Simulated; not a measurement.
# Charge states of F_i in LiTaF₆

An F interstitial, placed in a void with 6 neighbours (F_i) in LiTaF₆ (R3̄), in a supercell of 64 atoms, by PBEsol. Formation energies are given with chemical potentials of the pure elements. For F this is the F-rich limit, where the defect costs the least; other conditions shift all charge states alike. The solid line is the lowest formation energy, dotted lines continue each charge state, and the slope is the charge.

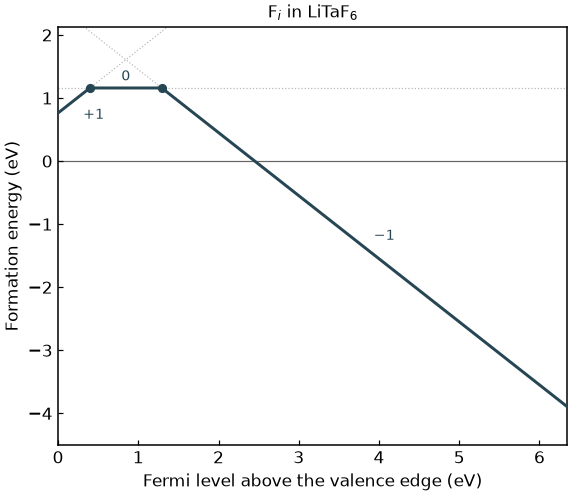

## Read from the plot

1. Which charge state is the lowest with the Fermi level 5.1 eV above the valence edge, and what does the defect cost there?
2. Where is the level ε(0/−1)?
3. Does it act as a donor or an acceptor when the Fermi level is in the middle of the gap?

## Answers

1. −1, at −2.65 eV.
2. 1.29 eV above the valence edge, which is 5.06 eV below the conduction edge.
3. As an acceptor: it is negatively charged.

Where a line runs below zero the crystal would take up the defect until the Fermi level has moved. Charge states from +1 to −1 were run. Only this site was run; in some charge states another one may be lower. Charged states carry corrections for the periodic images and the potential's zero, of up to 0.42 eV. PBEsol gives a gap of 6.35 eV, probably less than the measured one, and it can misplace deep levels by an eV or more. Whether LiTaF₆ takes this structure at room conditions isn't tested here.

Values given without a source come from calculations.

Measured cost of this study's runs, whether or not they are used above, all on 4 threads of Arm Neoverse V1, shared host:

| run | level | formula | atoms | charge | k-mesh | cutoff | runs | wall time |
| --- | --- | --- | --- | --- | --- | --- | --- | --- |
| relaxation of atoms | PBEsol | Li8Ta8F49 | 65 | -1 | 1×1×1 | 420 eV | 1 | 1.9 min |
| relaxation of atoms | PBEsol, spin-polarised | Li8Ta8F49 | 65 | 0 | 1×1×1 | 420 eV | 1 | 5.4 min |
| relaxation of atoms | PBEsol | Li8Ta8F49 | 65 | +1 | 1×1×1 | 420 eV | 1 | 11 min |
| relaxation of atoms | PBEsol, spin-polarised | Li8Ta8F49 | 65 | +1 | 1×1×1 | 420 eV | 1 | 15 min |
| relaxation of atoms | PBEsol | LiTaF6 | 8 in the unit cell | 0 | 1×1×1 | 420 eV | 1 | 14 s |
| SCF and bands | PBEsol | LiTaF6 | 8 | 0 | 6×6×6 | 420 eV | 2 | 7 to 7.4 s each |
| SCF, from a saved state | PBEsol | Li8Ta8F49 | 65 | -1 | 2×2×2 | 420 eV | 1 | 76 s |
| SCF, from a saved state | PBEsol, spin-polarised | Li8Ta8F49 | 65 | 0 | 2×2×2 | 420 eV | 3 | 4.1 to 6.6 min each |
| SCF and fields at the nuclei, from a saved state | PBEsol, spin-polarised | Li8Ta8F49 | 65 | 0 | 2×2×2 | 420 eV | 1 | 2.7 min |
| SCF, from a saved state | PBEsol | Li8Ta8F49 | 65 | +1 | 2×2×2 | 420 eV | 1 | 86 s |
| SCF and fields at the nuclei, from a saved state | PBEsol, spin-polarised | Li8Ta8F49 | 65 | +1 | 2×2×2 | 420 eV | 1 | 2.5 min |
| SCF | PBEsol | LiTaF6 | 64 | 0 | 2×2×2 | 420 eV | 1 | 20 s |
| place-levels (post-processing) | PBEsol | Li8Ta8F49 | 65 | 0 | – | – | 1 | 0.45 s |

Each time is that of one step. Some steps read the files of earlier runs, which need not all be listed here.
